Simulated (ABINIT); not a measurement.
# Hubbard response calculation of MnS (part 1 of 3)

The run: hubbard response calculation of MnS (2 atoms in the cell). Method and program: Kohn-Sham DFT of a periodic cell, LDA, DFT+U, JTH PAW LDA v2.0, spin-polarised (ABINIT 10.8.3).

The structure derives from an entry of the Crystallography Open Database.

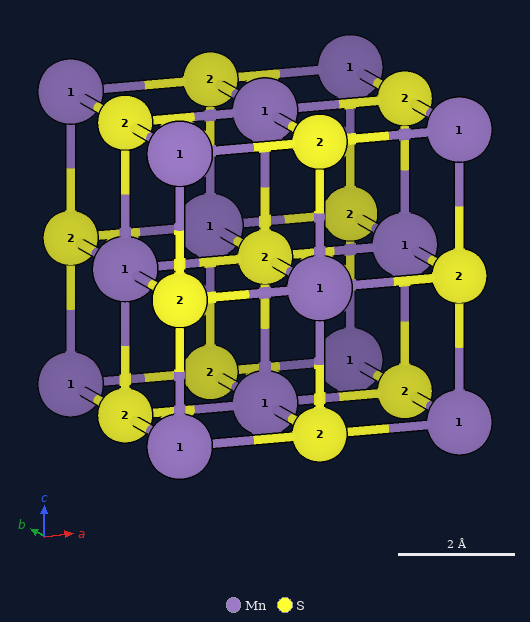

**Figure 1.** The input geometry (ball-and-stick view of the cell 4 times as large as that of the calculation, set on its symmetry axes, seen slightly off an axis; atoms are numbered from 1 in the order of the input). An atom can appear more than once, as a periodic image. Near neighbours in the periodic cell (some may lie outside the picture): Mn has 6 S at 2.60 Å; S has 6 Mn at 2.60 Å.

### Results in brief

- outcome: converged
- space group (tolerance 0.01 Å): Fm-3m (225)
- electrons treated: 21
- free energy: −3136.3742 eV
- Fermi energy: 6.864 eV
- gap on the k-point mesh: 0.12 eV
- net moment of the cell: 4.97 μB
- pressure: −3.19 GPa
- largest force (length of the vector): under 0.001 eV/Å
- hardware: 1 thread of Intel Xeon (Granite Rapids), 32 GiB of memory available, shared host
- wall time: 89 s
- peak memory: 0.12 GiB

### Remarks

Points of doubt noted for this run: cell small for linear response; cutoff too low for stress. So coarse a mesh can miss the band edges, so the true gap of this method can be much smaller, or zero. The k-point mesh is coarse for a cell of this size, so the results may not be converged.

### Input file
```
ndtset 3

pp_dirpath "./"
pseudos "Mn.LDA_PW-JTH.xml, S.LDA_PW-JTH.xml"

acell 3*1.0 Angstrom
rprim
     0.0000000000     2.6045000000     2.6045000000
     2.6045000000     0.0000000000     2.6045000000
     2.6045000000     2.6045000000     0.0000000000
ntypat 2
znucl 25 16
natom 2
typat 1 2
xred
            0.0            0.0            0.0
            1/2            1/2            1/2

ecut 22.0
pawecutdg 44.0

kptopt 2
ngkpt 4 4 4
nshiftk 1
shiftk 0.0 0.0 0.0

ixc 7

nband 16
occopt 3
tsmear 0.00183747

nsppol 2
spinat
     0.0000000000     0.0000000000     4.0000000000
     0.0000000000     0.0000000000     0.0000000000
nsym 1

usepawu 1
lpawu 2 -1
upawu 4.0 0.0 eV
jpawu 0.0 0.0 eV
dmatpuopt 2

nstep 120
tolvrs 1.0e-9

prteig 0
prtebands 0
prtden 0
prtwf 0

irdwfk 1
macro_uj 1
pawujat 1
pawujv1 -0.1 eV
pawujv2 0.05 eV
pawujv3 0.1 eV
```

### File gs.abi
```
pp_dirpath "./"
pseudos "Mn.LDA_PW-JTH.xml, S.LDA_PW-JTH.xml"

acell 3*1.0 Angstrom
rprim
     0.0000000000     2.6045000000     2.6045000000
     2.6045000000     0.0000000000     2.6045000000
     2.6045000000     2.6045000000     0.0000000000
ntypat 2
znucl 25 16
natom 2
typat 1 2
xred
            0.0            0.0            0.0
            1/2            1/2            1/2

ecut 22.0
pawecutdg 44.0

kptopt 2
ngkpt 4 4 4
nshiftk 1
shiftk 0.0 0.0 0.0

ixc 7

nband 16
occopt 3
tsmear 0.00183747

nsppol 2
spinat
     0.0000000000     0.0000000000     4.0000000000
     0.0000000000     0.0000000000     0.0000000000
nsym 1

usepawu 1
lpawu 2 -1
upawu 4.0 0.0 eV
jpawu 0.0 0.0 eV
dmatpuopt 2

nstep 120
tolvrs 1.0e-9

prteig 0
prtebands 0
prtden 0
```

Launched with:
```bash
abinit gs.abi > log 2>&1
ln -s gso_WFK runi_DS1_WFK
ln -s gso_WFK runi_DS2_WFK
ln -s gso_WFK runi_DS3_WFK
abinit run.abi > log 2>&1
lruj runo_DS1_LRUJ.nc runo_DS2_LRUJ.nc runo_DS3_LRUJ.nc > lruj.log 2>&1
```

### Log
```
.Version 10.8.3 of ABINIT
 DATASET    1 : space group P1 (#  1); Bravais aP (primitive triclinic)
================================================================================
 Values of the parameters that define the memory need for DATASET  1.
     intxc =       0    ionmov =       0      iscf =      17    lmnmax =      18
     lnmax =       6     mgfft =      30  mpssoang =       3    mqgrid =    3001
     natom =       2  nloc_mem =       2    nspden =       2   nspinor =       1
    nsppol =       2      nsym =       1    n1xccc =       1    ntypat =       2
    occopt =       3   xclevel =       1
       mpw =        1179          nfft =       27000          nkpt =          36
 PAW method is used; the additional fine FFT grid is defined by:
   mgfftf=        45    nfftf =     91125
================================================================================
================================================================================

 DATASET    2 : space group P1 (#  1); Bravais aP (primitive triclinic)
================================================================================
 Values of the parameters that define the memory need for DATASET  2.
     intxc =       0    ionmov =       0      iscf =      17    lmnmax =      18
     lnmax =       6     mgfft =      30  mpssoang =       3    mqgrid =    3001
     natom =       2  nloc_mem =       2    nspden =       2   nspinor =       1
    nsppol =       2      nsym =       1    n1xccc =       1    ntypat =       2
    occopt =       3   xclevel =       1
       mpw =        1179          nfft =       27000          nkpt =          36
 PAW method is used; the additional fine FFT grid is defined by:
   mgfftf=        45    nfftf =     91125
================================================================================
================================================================================

 DATASET    3 : space group P1 (#  1); Bravais aP (primitive triclinic)
================================================================================
 Values of the parameters that define the memory need for DATASET  3.
     intxc =       0    ionmov =       0      iscf =      17    lmnmax =      18
     lnmax =       6     mgfft =      30  mpssoang =       3    mqgrid =    3001
     natom =       2  nloc_mem =       2    nspden =       2   nspinor =       1
    nsppol =       2      nsym =       1    n1xccc =       1    ntypat =       2
    occopt =       3   xclevel =       1
       mpw =        1179          nfft =       27000          nkpt =          36
 PAW method is used; the additional fine FFT grid is defined by:
   mgfftf=        45    nfftf =     91125
================================================================================
================================================================================

--------------------------------------------------------------------------------
------------- Echo of variables that govern the present computation ------------
--------------------------------------------------------------------------------
 -outvars: echo values of preprocessed input variables --------
            acell      1.8897261259E+00  1.8897261259E+00  1.8897261259E+00 Bohr
              amu      5.49380500E+01  3.20660000E+01
         atvshift1      -0.00367   -0.00367   -0.00367   -0.00367   -0.00367
                        -0.00367   -0.00367   -0.00367   -0.00367   -0.00367
                         0.00000    0.00000    0.00000    0.00000    0.00000
                         0.00000    0.00000    0.00000    0.00000    0.00000
         atvshift2       0.00184    0.00184    0.00184    0.00184    0.00184
                         0.00184    0.00184    0.00184    0.00184    0.00184
                         0.00000    0.00000    0.00000    0.00000    0.00000
                         0.00000    0.00000    0.00000    0.00000    0.00000
         atvshift3       0.00367    0.00367    0.00367    0.00367    0.00367
                         0.00367    0.00367    0.00367    0.00367    0.00367
                         0.00000    0.00000    0.00000    0.00000    0.00000
                         0.00000    0.00000    0.00000    0.00000    0.00000
           diemix      4.50000000E-01
             ecut      2.20000000E+01 Hartree
           irdwfk           1
              ixc           7
           jdtset        1    2    3
           kptopt           2
         kptrlatt        4    0    0      0    4    0      0    0    4
          kptrlen      2.78418583E+01
            lpawu           2      -1
         macro_uj        1
            natom           2
            nband          16
        natvshift        5
           ndtset           3
            ngfft          30      30      30
          ngfftdg          45      45      45
             nkpt          36
           nspden           2
           nsppol           2
            nstep         120
             nsym           1
           ntypat           2
           occopt           3
        pawecutdg      4.40000000E+01 Hartree
           pawujv1    -3.6749322176E-03 Hartree
           pawujv2     1.8374661088E-03 Hartree
           pawujv3     3.6749322176E-03 Hartree
           prtden           0
        prtebands           0
           prteig           0
            prtwf           0
            rprim      0.0000000000E+00  2.6045000000E+00  2.6045000000E+00
                       2.6045000000E+00  0.0000000000E+00  2.6045000000E+00
                       2.6045000000E+00  2.6045000000E+00  0.0000000000E+00
          spgroup           1
           spinat      0.0000000000E+00  0.0000000000E+00  4.0000000000E+00
                       0.0000000000E+00  0.0000000000E+00  0.0000000000E+00
           tolvrs      1.00000000E-09
           tsmear      1.83747000E-03 Hartree
            typat      1  2
            upawu      1.46997289E-01  0.00000000E+00 Hartree
          usepawu           1
           useylm           1
           xangst      0.0000000000E+00  0.0000000000E+00  0.0000000000E+00
                       2.6045000000E+00  2.6045000000E+00  2.6045000000E+00
            xcart      0.0000000000E+00  0.0000000000E+00  0.0000000000E+00
                       4.9217916949E+00  4.9217916949E+00  4.9217916949E+00
             xred      0.0000000000E+00  0.0000000000E+00  0.0000000000E+00
                       5.0000000000E-01  5.0000000000E-01  5.0000000000E-01
            znucl       25.00000   16.00000

================================================================================

 chkinp: Checking input parameters for consistency, jdtset=   1.

 chkinp: Checking input parameters for consistency, jdtset=   2.

 chkinp: Checking input parameters for consistency, jdtset=   3.

================================================================================
== DATASET  1 ==================================================================

--- !DatasetInfo
iteration_state: {dtset: 1, }
dimensions: {natom: 2, nkpt: 36, mband: 16, nsppol: 2, nspinor: 1, nspden: 2, mpw: 1179, }
cutoff_energies: {ecut:  22.0, pawecutdg:  44.0, }
electrons: {nelect:   2.10000000E+01, charge:   0.00000000E+00, occopt:   3.00000000E+00, tsmear:   1.83747000E-03, }
meta: {optdriver: 0, ionmov: 0, optcell: 0, iscf: 17, paral_kgb: 0, }
...

 Exchange-correlation functional for the present dataset will be:
  LDA: Perdew-Wang 92 LSD fit to Ceperley-Alder data - ixc=7
  J.P.Perdew and Y.Wang, PRB 45, 13244 (1992)

 Real(R)+Recip(G) space primitive vectors, cartesian coordinates (Bohr,Bohr^-1):
 R(1)=  0.0000000  4.9217917  4.9217917  G(1)= -0.1015890  0.1015890  0.1015890
 R(2)=  4.9217917  0.0000000  4.9217917  G(2)=  0.1015890 -0.1015890  0.1015890
 R(3)=  4.9217917  4.9217917  0.0000000  G(3)=  0.1015890  0.1015890 -0.1015890
 Unit cell volume ucvol=  2.3845129E+02 bohr^3
 Angles (23,13,12)=  6.00000000E+01  6.00000000E+01  6.00000000E+01 degrees

 Coarse grid specifications (used for wave-functions):

 getcut: wavevector=  0.0000  0.0000  0.0000  ngfft=  30  30  30
         ecut(hartree)=     22.000   => boxcut(ratio)=   2.04357

 Fine grid specifications (used for densities):

 getcut: wavevector=  0.0000  0.0000  0.0000  ngfft=  45  45  45
         ecut(hartree)=     44.000   => boxcut(ratio)=   2.11701

--- Pseudopotential description ------------------------------------------------
- pspini: atom type   1  psp file is ./Mn.LDA_PW-JTH.xml
 Pseudopotential format is: paw10
 basis_size (lnmax)=  6 (lmn_size= 18), orbitals=   0   0   1   1   2   2
 Spheres core radius: rc_sph= 2.11191681
 Shapefunction is SIN type: shapef(r)=[sin(pi*r/rshp)/(pi*r/rshp)]**2
 Radius for shape functions =  1.80270168
 Compensation charge density is not taken into account in XC energy/potential

- pspini: atom type   2  psp file is ./S.LDA_PW-JTH.xml
 Pseudopotential format is: paw10
 basis_size (lnmax)=  4 (lmn_size=  8), orbitals=   0   0   1   1
 Spheres core radius: rc_sph= 1.90380259
 Shapefunction is SIN type: shapef(r)=[sin(pi*r/rshp)/(pi*r/rshp)]**2
 Radius for shape functions =  1.40128485
 Compensation charge density is not taken into account in XC energy/potential

   6.74240171E+02                                ecore*ucvol(ha*bohr**3)
--------------------------------------------------------------------------------

-inwffil : will read wavefunctions from disk file runi_DS1_WFK

 ******************************************
 DFT+U Method used: FLL
 ******************************************

================================================================================

--- !BeginCycle
iteration_state: {dtset: 1, }
solver: {iscf: 17, nstep: 120, nline: 4, wfoptalg: 10, }
tolerances: {tolvrs: 1.00E-09, }
...

     iter   Etot(hartree)      deltaE(h)  residm     nres2   difmagsph maxmagsph
 ETOT  1  -115.27701162072    -1.153E+02 4.994E-05 2.737E-03 4.401E+00 4.401E+00
 ETOT  2  -115.27700608184     5.539E-06 2.160E-05 2.475E-04 9.056E-05 4.401E+00
 ETOT  3  -115.27700577158     3.103E-07 1.406E-05 8.786E-05 1.064E-04 4.401E+00
 ETOT  4  -115.27700555498     2.166E-07 1.182E-05 2.459E-06 8.931E-05 4.401E+00
 ETOT  5  -115.27700556231    -7.332E-09 7.443E-06 7.684E-07 4.859E-05 4.401E+00
 ETOT  6  -115.27700556379    -1.477E-09 7.400E-06 1.861E-07 2.080E-05 4.401E+00
 ETOT  7  -115.27700556469    -9.020E-10 3.902E-06 2.384E-08 2.285E-05 4.401E+00
 ETOT  8  -115.27700556481    -1.127E-10 7.999E-06 9.698E-09 1.114E-05 4.401E+00
 ETOT  9  -115.27700556480     6.253E-12 2.790E-06 1.119E-09 2.193E-06 4.401E+00
 ETOT 10  -115.27700556480     4.690E-13 8.230E-06 4.600E-11 1.113E-06 4.401E+00

 At SCF step   10       nres2   =  4.60E-11 < tolvrs=  1.00E-09 =>converged.

 Cartesian components of stress tensor (hartree/bohr^3)
  sigma(1 1)=  1.11500539E-04  sigma(3 2)= -1.41893917E-13
  sigma(2 2)=  1.11500564E-04  sigma(3 1)=  3.57088005E-12
  sigma(3 3)=  1.11500561E-04  sigma(2 1)= -8.50772043E-12

--- !ResultsGS
iteration_state: {dtset: 1, }
comment   : Summary of ground state results
lattice_vectors:
- [  0.0000000,   4.9217917,   4.9217917, ]
- [  4.9217917,   0.0000000,   4.9217917, ]
- [  4.9217917,   4.9217917,   0.0000000, ]
lattice_lengths: [   6.96046,    6.96046,    6.96046, ]
lattice_angles: [ 60.000,  60.000,  60.000, ] # degrees, (23, 13, 12)
lattice_volume:   2.3845129E+02
convergence: {deltae:  4.690E-13, res2:  4.600E-11, residm:  8.230E-06, diffor: null, }
etotal    :  -1.15277006E+02
entropy   :   0.00000000E+00
fermie    :   2.51235762E-01
cartesian_stress_tensor: # hartree/bohr^3
- [  1.11500539E-04,  -8.50772043E-12,   3.57088005E-12, ]
- [ -8.50772043E-12,   1.11500564E-04,  -1.41893917E-13, ]
- [  3.57088005E-12,  -1.41893917E-13,   1.11500561E-04, ]
pressure_GPa:  -3.2805E+00
xred      :
- [  0.0000E+00,   0.0000E+00,   0.0000E+00, Mn]
- [  5.0000E-01,   5.0000E-01,   5.0000E-01,  S]
cartesian_forces: # hartree/bohr
- [  7.51966264E-11,   1.03862089E-10,   6.50223509E-10, ]
- [ -7.51966264E-11,  -1.03862089E-10,  -6.50223509E-10, ]
force_length_stats: {min:   6.62746163E-10, max:   6.62746163E-10, mean:   6.62746163E-10, }
...

 Integrated electronic and magnetization densities in atomic spheres:
```
